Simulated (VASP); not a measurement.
# Electronic density of states of PbF₂

Fluorocronite (PbF₂) (space group Fm3̄m, No. 225), with a = 5.940 Å. A rev-vdW-DF2 calculation by VASP (11 × 11 × 11 k-points). Projections count the spheres around the atoms, so they don't add up to the total; percentages are shares of the projected part. Zero is the top of the valence band.

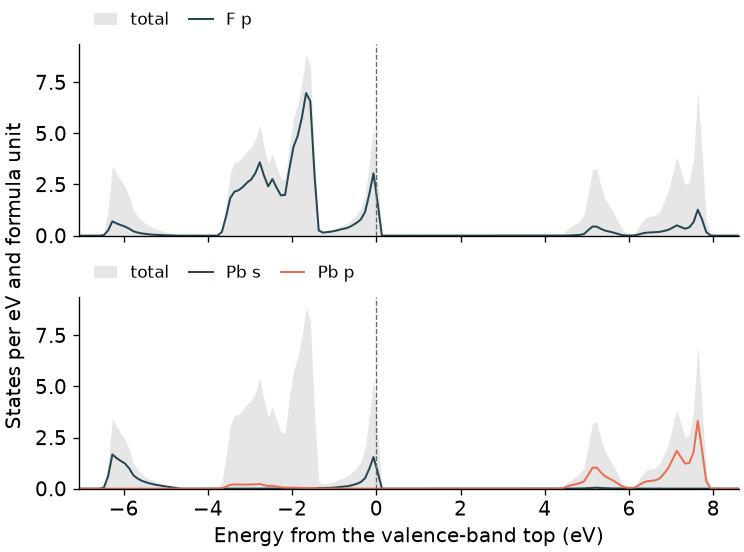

The uppermost 1 eV of the filled states is mainly F p (69 %) with Pb s (31 %). Above the gap of 4.4 eV, the first 1.5 eV of empty states are mostly Pb p (66 %) with F p (24 %). The filled states in the plot form two groups, 1.1 eV from each other: 12 electrons per formula unit between −3.7 and 0.0 eV (F p leads) and 2 electrons per formula unit between −6.5 and −4.8 eV (Pb s leads). The tallest filled peak in the plot stands near −1.7 eV and is nearly all F p (98 %).

rev-vdW-DF2 as a rule gives too small a gap. Spin–orbit coupling is left out. It splits the 6p states of Pb by over 1 eV, which narrows such gaps, often by several tenths of an eV.

The run (VASP, SCF and DOS, rev-vdW-DF2, PbF2, 3 atoms, k-mesh 11×11×11, cutoff 520 eV) took 60 s on 2 MPI ranks of Intel Xeon 6975P-C (Granite Rapids), shared host.
